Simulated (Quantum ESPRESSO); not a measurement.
# Structure of BeF₂

BeF₂ in the trigonal space group P3₁21, with a = 4.599 Å and c = 5.049 Å. This is the relaxed structure, by LDA in Quantum ESPRESSO.

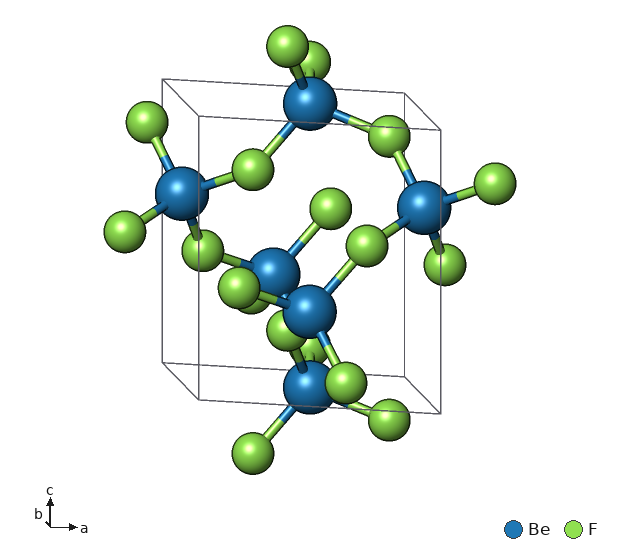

Thin lines mark the conventional cell. Atoms beyond the cell are drawn where they complete the neighbours of those inside.

Each Be has four F neighbours, 1.53–1.54 Å away, at the corners of a tetrahedron. The BeF₄ tetrahedra share corners with one another. Each F is bound to two Be. The bonds link all atoms into one three-dimensional net.

The conventional cell holds 3 formula units in 92.5 Å³, which makes a density of 2.53 g/cm³.

Measured cost: 1.8 min on 8 MPI ranks of Arm Neoverse V1, shared host (Quantum ESPRESSO's pw.x, cell relaxation, LDA, BeF2, 9 atoms, k-mesh 6×6×4, cutoff 612.3 eV).

[This study's Quantum ESPRESSO runs used version 7.5.]
